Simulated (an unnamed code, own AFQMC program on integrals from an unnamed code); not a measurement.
# SiGeH2 (singlet): quantum Monte Carlo beside coupled cluster at distance Ge2–H4 = 1.223 Å, cc-pVDZ

Aim: compute SiGeH2 (singlet) with auxiliary-field quantum Monte Carlo on the same integrals as coupled cluster, and set the energies side by side.

Computed with the unnamed code, Gaussian basis, and an in-house AFQMC program on its integrals; all values are calculated. Level: cc-pVDZ, frozen cores.

To be run: PBE (unrestricted); r2SCAN (unrestricted); PBE0 (unrestricted); B3LYP (unrestricted); wB97M-V (unrestricted); B2PLYP (unrestricted); CCSD(T) on RHF; CCSDT(Q) on RHF; Phaseless AFQMC, CISD trial on RHF; Phaseless AFQMC, single-determinant trial on RHF; Free-projection AFQMC, CISD trial on RHF; Phaseless AFQMC, CID trial on RHF; Free-projection AFQMC, CISD trial on RHF; UHF; CCSD(T) on UHF; CCSDT(Q) on UHF; Phaseless AFQMC, CISD trial on UHF; Phaseless AFQMC, single-determinant trial on UHF; Free-projection AFQMC, CISD trial on UHF; Phaseless AFQMC, CID trial on UHF; Free-projection AFQMC, CISD trial on UHF.

4 further runs of the same task are left out: 4 that didn't finish.

### 1 The system

The geometry derives from a PBE0/def2-TZVP stationary point (not a proven minimum). One bond is set to the value named and the two fragments are kept rigid. No spin-orbit coupling is included. The filled d shell of Ge may be among the frozen orbitals whatever the setting's name suggests; the logs give the count.

4 atoms, charge 0, spin multiplicity 1.

Atoms are counted from 1 here; the program's logs count them from 0.

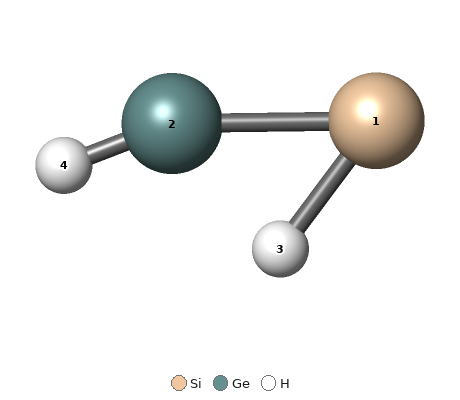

The geometry (silicon light orange, germanium teal, hydrogen white); atoms are numbered from 1 in the order of the file.

Coordinates:

```xyz
4

Si    0.0000   -0.0028    1.5631
Ge    0.0000   -0.0228   -0.5875
H     0.0000    1.3277    0.5197
H     0.0000    0.3931   -1.7376
```

### 2 PBE (unrestricted)

in.yaml reads:

```yaml
crystal:
  periodic: [false, false, false]
  atoms:
    - {symbol: Si, position_ang: [0.000000, -0.002845, 1.563126]}
    - {symbol: Ge, position_ang: [0.000000, -0.022777, -0.587467]}
    - {symbol: H, position_ang: [0.000000, 1.327708, 0.519660]}
    - {symbol: H, position_ang: [0.000000, 0.393070, -1.737597]}
basis:
  gaussian: {orbitals: cc-pVDZ}
magnetization: {spin_polarized: true, initial_magnetization: 0}
hamiltonian: {xc: {name: PBE}}
output: {orbitals: {seedname: orbitals}}
```

Launch:

```console
dft run in.yaml --threads 1 --pin off --events-out ev --progress --plain --max-ram 1382MiB
```

The log of the run, cut to the lines that bear on the results:

```text
Functional definition: PBE
  name "PBE"
  cite "Perdew, Burke & Ernzerhof, Phys. Rev. Lett. 77, 3865 (1996) doi:10.1103/PhysRevLett.77.3865"
  parent pbe
[...]
599 factors; integrals over basis functions are off by at most 1.3e-3 eV
[...]
mean field -64411.09294922 eV, -2367.0640064770 hartree, gradient 2.8e-5 eV, S^2 0.000000; 1 other end points of the search recorded, 0 dependent functions left out
reference -64411.09297728 eV, -2367.0640075081 hartree; 24, 24 occupied and 31, 31 virtual orbitals, 599 factors
Total energy: -64411.09297728 eV, -2367.0640075081 hartree
```

Run time: 1.6 s. Hardware: 1 thread of Arm Neoverse V2, shared host.

From the report: ⟨S²⟩ of the determinant 0.000 (pure singlet: 0.00).

### 3 r2SCAN (unrestricted)

Changes to in.yaml since step 2:

```diff
@@ -10,3 +10,2 @@
 magnetization: {spin_polarized: true, initial_magnetization: 0}
-hamiltonian: {xc: {name: PBE}}
-output: {orbitals: {seedname: orbitals}}
+hamiltonian: {xc: {name: r2SCAN}}
```

Same command.

The log of the run, cut to the lines that bear on the results:

```text
Functional definition: r2SCAN
  name "r2SCAN"
  cite "Furness, Kaplan, Ning, Perdew & Sun, J. Phys. Chem. Lett. 11, 8208 (2020) doi:10.1021/acs.jpclett.0c02405"
  cite "Furness, Kaplan, Ning, Perdew & Sun, J. Phys. Chem. Lett. 11, 9248 (2020) doi:10.1021/acs.jpclett.0c03077"
  parent r2scan
[...]
599 factors; integrals over basis functions are off by at most 1.3e-3 eV
[...]
mean field -64422.61960379 eV, -2367.4876032194 hartree, gradient 4.1e-5 eV, S^2 0.000000; 2 other end points of the search recorded, 0 dependent functions left out
reference -64422.61961320 eV, -2367.4876035651 hartree; 24, 24 occupied and 31, 31 virtual orbitals, 599 factors
Total energy: -64422.61961320 eV, -2367.4876035651 hartree
```

Run time: 4.1 s. Hardware: 1 thread of Arm Neoverse V2, shared host.

From the report: ⟨S²⟩ of the determinant 0.000 (pure singlet: 0.00).

### 4 PBE0 (unrestricted)

Changes to in.yaml since step 3:

```diff
@@ -10,2 +10,3 @@
 magnetization: {spin_polarized: true, initial_magnetization: 0}
-hamiltonian: {xc: {name: r2SCAN}}
+hamiltonian: {xc: {name: PBE0}}
+output: {orbitals: {seedname: orbitals}}
```

The command is unchanged.

The log of the run, cut to the lines that bear on the results:

```text
Functional definition: PBE0
  name "PBE0"
  cite "Adamo & Barone, J. Chem. Phys. 110, 6158 (1999) doi:10.1063/1.478522"
  cite "Perdew, Burke & Ernzerhof, Phys. Rev. Lett. 77, 3865 (1996) doi:10.1103/PhysRevLett.77.3865"
  parent pbe
[...]
599 factors; integrals over basis functions are off by at most 1.3e-3 eV
[...]
mean field -64413.20624802 eV, -2367.1416687753 hartree, gradient 1.7e-5 eV, S^2 0.000000; 1 other end points of the search recorded, 0 dependent functions left out
reference -64413.20626901 eV, -2367.1416695469 hartree; 24, 24 occupied and 31, 31 virtual orbitals, 599 factors
Total energy: -64413.20626901 eV, -2367.1416695469 hartree
```

It took 2.4 s on 1 thread of Arm Neoverse V2, shared host.

From the report: ⟨S²⟩ of the determinant 0.000 (pure singlet: 0.00).

### 5 B3LYP (unrestricted)

Changes to in.yaml since step 4:

```diff
@@ -10,3 +10,2 @@
 magnetization: {spin_polarized: true, initial_magnetization: 0}
-hamiltonian: {xc: {name: PBE0}}
-output: {orbitals: {seedname: orbitals}}
+hamiltonian: {xc: {name: B3LYP}}
```

The command is unchanged.

The log of the run, cut to the lines that bear on the results:

```text
Functional definition: B3LYP
  name "B3LYP"
  cite "Stephens, Devlin, Chabalowski & Frisch, J. Phys. Chem. 98, 11623 (1994) doi:10.1021/j100096a001"
  cite "Becke, Phys. Rev. A 38, 3098 (1988) doi:10.1103/PhysRevA.38.3098"
  cite "Lee, Yang & Parr, Phys. Rev. B 37, 785 (1988) doi:10.1103/PhysRevB.37.785"
  cite "Vosko, Wilk & Nusair, Can. J. Phys. 58, 1200 (1980) doi:10.1139/p80-159"
[...]
599 factors; integrals over basis functions are off by at most 1.3e-3 eV
[...]
mean field -64425.47004506 eV, -2367.5923550040 hartree, gradient 5.4e-5 eV, S^2 0.000000; 1 other end points of the search recorded, 0 dependent functions left out
reference -64425.47024178 eV, -2367.5923622334 hartree; 24, 24 occupied and 31, 31 virtual orbitals, 599 factors
Total energy: -64425.47024178 eV, -2367.5923622334 hartree
```

Run time: 2 s. Hardware: 1 thread of Arm Neoverse V2, shared host.

From the report: ⟨S²⟩ of the determinant 0.000 (pure singlet: 0.00).

### 6 wB97M-V (unrestricted)

Changes to in.yaml since step 5:

```diff
@@ -10,2 +10,3 @@
 magnetization: {spin_polarized: true, initial_magnetization: 0}
-hamiltonian: {xc: {name: B3LYP}}
+hamiltonian: {xc: {name: wB97M-V}}
+output: {orbitals: {seedname: orbitals}}
```

The command is unchanged.

The log of the run, cut to the lines that bear on the results:

```text
Functional definition: wB97M-V
  name "wB97M-V"
  cite "Mardirossian & Head-Gordon, J. Chem. Phys. 144, 214110 (2016) doi:10.1063/1.4952647"
  cite "Becke, J. Chem. Phys. 107, 8554 (1997) doi:10.1063/1.475007"
  cite "Vydrov & Van Voorhis, J. Chem. Phys. 133, 244103 (2010) doi:10.1063/1.3521275"
  # Of w^i u^j: cxij and so on, Table III.
[...]
  gx(w, u) = 1 - cx + cx01*u + cx10*w
[...]
599 factors; integrals over basis functions are off by at most 1.3e-3 eV
182 factors; integrals over basis functions are off by at most 8.3e-6 eV
[...]
mean field -64419.87862038 eV, -2367.3868739370 hartree, gradient 5.0e-5 eV, S^2 0.000000; 1 other end points of the search recorded, 0 dependent functions left out
reference -64419.87865309 eV, -2367.3868751389 hartree; 24, 24 occupied and 31, 31 virtual orbitals, 599 factors
Total energy: -64419.87865309 eV, -2367.3868751389 hartree
```

Wall time 9.5 s (1 thread of Arm Neoverse V2, shared host).

From the report: ⟨S²⟩ of the determinant 0.000 (pure singlet: 0.00).

### 7 B2PLYP (unrestricted)

Changes to in.yaml since step 6:

```diff
@@ -10,3 +10,3 @@
 magnetization: {spin_polarized: true, initial_magnetization: 0}
-hamiltonian: {xc: {name: wB97M-V}}
-output: {orbitals: {seedname: orbitals}}
+hamiltonian: {xc: {name: B2PLYP}}
+correlation: {electrons: outside_noble_gas}
```

Same command.

The log of the run, cut to the lines that bear on the results:

```text
Functional definition: B2PLYP
  name "B2PLYP"
  cite "Grimme, J. Chem. Phys. 124, 034108 (2006) doi:10.1063/1.2148954"
  cite "Becke, Phys. Rev. A 38, 3098 (1988) doi:10.1103/PhysRevA.38.3098"
  cite "Lee, Yang & Parr, Phys. Rev. B 37, 785 (1988) doi:10.1103/PhysRevB.37.785"
[...]
599 factors; integrals over basis functions are off by at most 1.3e-3 eV
[...]
mean field -64406.97241275 eV, -2366.9125795546 hartree, gradient 2.0e-6 eV, S^2 0.000000; 4 other end points of the search recorded, 0 dependent functions left out
19 core orbitals not correlated: weight in the atoms' cores, before any rotation towards them, 0.997 or more for the frozen orbitals, at most 0.002 for the correlated occupied ones
reference -64406.97253730 eV, -2366.9125841319 hartree; 5, 5 occupied and 31, 31 virtual orbitals, 599 factors
second order -6.50627911 eV of doubles, -0.00000000 eV of singles
Total energy: -64408.72923266 eV, -2366.9771414957 hartree
```

It took 3 s on 1 thread of Arm Neoverse V2, shared host.

From the report: ⟨S²⟩ of the determinant 0.000 (pure singlet: 0.00).

### 8 CCSD(T) on RHF

Changes to in.yaml since step 7:

```diff
@@ -9,4 +9,3 @@
   gaussian: {orbitals: cc-pVDZ}
-magnetization: {spin_polarized: true, initial_magnetization: 0}
-hamiltonian: {xc: {name: B2PLYP}}
-correlation: {electrons: outside_noble_gas}
+magnetization: {spin_polarized: false}
+correlation: {method: ccsd_t, electrons: outside_noble_gas, hamiltonian_folder: ham}
```

The command is unchanged.

The log of the run, cut to the lines that bear on the results:

```text
Functional definition: HF
  name "HF"
  cite "Fock, Z. Phys. 61, 126 (1930) doi:10.1007/BF01340294"
  parent pbe
[...]
599 factors; integrals over basis functions are off by at most 1.3e-3 eV
[...]
mean field -64362.43229524 eV, -2365.2757604265 hartree, gradient 5.4e-6 eV, S^2 0.000000; 0 other end points of the search recorded, 0 dependent functions left out; unrestricted orbitals would lower it
[...]
reference -64362.43229524 eV, -2365.2757604265 hartree; 5, 5 occupied and 31, 31 virtual orbitals, 599 factors
second order -4.96898523 eV of doubles, -0.00000000 eV of singles
cycle   1  -5.50963009 eV  change   -5.4e-1 eV  update   8.3e-2
[...]
cycle  10  -5.80589121 eV  change   -4.0e-6 eV  update   7.4e-6
perturbative correction -0.28510741 eV, -0.0104775042 hartree
Total energy: -64368.52329387 eV, -2365.4996004974 hartree
```

It took 0.87 s on 1 thread of Arm Neoverse V2, shared host.

From the report: correlation -6.0910 eV; T1 0.019; largest double amplitude 0.14.

This run also writes the integrals to the folder ham.

### 9 CCSDT(Q) on RHF

Changes to in.yaml since step 8:

```diff
@@ -10,2 +10,2 @@
 magnetization: {spin_polarized: false}
-correlation: {method: ccsd_t, electrons: outside_noble_gas, hamiltonian_folder: ham}
+correlation: {method: ccsdt_q, electrons: outside_noble_gas}
```

Same command.

The log of the run, cut to the lines that bear on the results:

```text
Functional definition: HF
  name "HF"
  cite "Fock, Z. Phys. 61, 126 (1930) doi:10.1007/BF01340294"
  parent pbe
[...]
1088 factors; integrals over basis functions are off by at most 2.0e-7 eV
[...]
mean field -64362.43244114 eV, -2365.2757657884 hartree, gradient 2.3e-6 eV, S^2 0.000000; 0 other end points of the search recorded, 0 dependent functions left out; unrestricted orbitals would lower it
[...]
reference -64362.43244114 eV, -2365.2757657884 hartree; 5, 5 occupied and 31, 31 virtual orbitals, 1088 factors
second order -4.96903313 eV of doubles, -0.00000000 eV of singles
cycle   1  -5.50964839 eV  change   -5.4e-1 eV  update   1.0e-1
[...]
cycle  16  -6.12168791 eV  change    5.4e-7 eV  update   2.7e-7
perturbative correction -0.02405860 eV, -0.0008841372 hartree
Total energy: -64368.57818765 eV, -2365.5016178067 hartree
```

It took 4.1 s on 1 thread of Arm Neoverse V2, shared host.

From the report: correlation -6.1457 eV; T1 0.019; largest double amplitude 0.16.

### 10 Phaseless AFQMC, CISD trial on RHF

It reads the integrals that the CCSD(T) run on this determinant wrote.

Launch:

```console
afqmc ham --method phaseless --trial cisd --walkers 70 --populations 1 --least-time 40 --time-step 0.005 --steps-per-block 50 --equilibration-blocks 28 --max-blocks 300 --target-error 0.00038 --factor-cut 1e-05 --seed 6907 --release-times 0.24,0.51,0.99,1.62,2.4 --release-step 0.03 --release-every 4 --taylor-order 6
```

The log of the run:

```text
orbitals 36  electrons 5 5  factors 292 of 599
reference energy -2365.27576043 Eh
CCSD correlation -0.21336238 Eh in 10 cycles, weight of the determinant in the CISD state 0.8461
energy of the start -2365.489123 Eh
 block  time / (1/Eh)  mean weight  energy / Eh
     1     0.250  1.0001  -2365.485745
     2     0.500  0.9988  -2365.486390
     3     0.750  0.9996  -2365.487313
     4     1.000  1.0002  -2365.492881
     5     1.250  0.9999  -2365.492868
     6     1.500  1.0001  -2365.494075
     7     1.750  1.0007  -2365.493225
     8     2.000  0.9988  -2365.492487
     9     2.250  1.0009  -2365.498322
    10     2.500  1.0008  -2365.498688
    17     4.250  0.9979  -2365.495941
    25     6.250  1.0009  -2365.498064
    33     8.250  1.0003  -2365.495156
    41    10.250  0.9985  -2365.496972
    49    12.250  0.9987  -2365.493499
    57    14.250  1.0010  -2365.508614
    65    16.250  1.0008  -2365.508536
    73    18.250  1.0009  -2365.525362
    81    20.250  1.0011  -2365.510578
    89    22.250  0.9998  -2365.497200
    97    24.250  1.0015  -2365.501619
   105    26.250  1.0010  -2365.502171
   113    28.250  0.9975  -2365.493863
   121    30.250  1.0001  -2365.502447
   129    32.250  0.9998  -2365.501701
   137    34.250  0.9997  -2365.500191
   145    36.250  1.0003  -2365.497741
   153    38.250  0.9995  -2365.491733
   161    40.250  1.0001  -2365.497665
   169    42.250  0.9990  -2365.499425
   177    44.250  0.9988  -2365.501979
   185    46.250  1.0002  -2365.496269
   193    48.250  0.9998  -2365.512708
   201    50.250  0.9993  -2365.497203
   209    52.250  0.9992  -2365.490773
   217    54.250  1.0014  -2365.502913
   225    56.250  1.0005  -2365.506321
   233    58.250  1.0013  -2365.497518
   241    60.250  0.9983  -2365.501566
   249    62.250  0.9995  -2365.503313
   257    64.250  0.9976  -2365.429836
   265    66.250  1.0019  -2365.499323
   273    68.250  0.9984  -2365.501425
   281    70.250  1.0012  -2365.501191
   289    72.250  1.0006  -2365.496389
   297    74.250  1.0002  -2365.498967
   305    76.250  0.9998  -2365.498185
   313    78.250  1.0015  -2365.495713
   321    80.250  1.0012  -2365.497583
blocks merged  error / Eh  count
     1  0.000397  300
     2  0.000473  150
     4  0.000577  75
     8  0.000716  37
    16  0.000847  18
    32  0.000717  9
released: time / (1/Eh)  energy / Eh  error  mean overlap
  0.24  -2365.501063  0.000568  0.9993
  0.51  -2365.501254  0.000510  0.9960
  0.99  -2365.502155  0.000573  0.9748
  1.62  -2365.501909  0.000508  0.9700
  2.40  -2365.502283  0.000625  0.9646
energy -2365.500849 +/- 0.000847 Eh
```

Energy -64368.5573 ± 0.0230 eV. Caveats: constraint bias not in the error; error above the target.

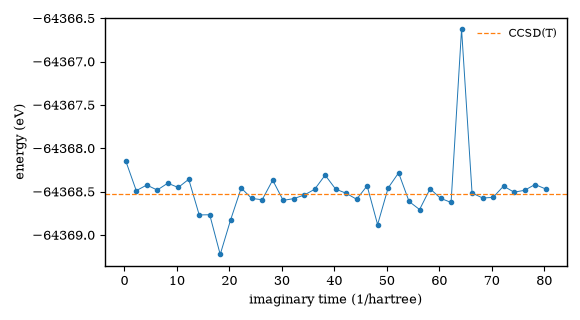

Block energies along the walk.

(Continued in part 2 of 3.)
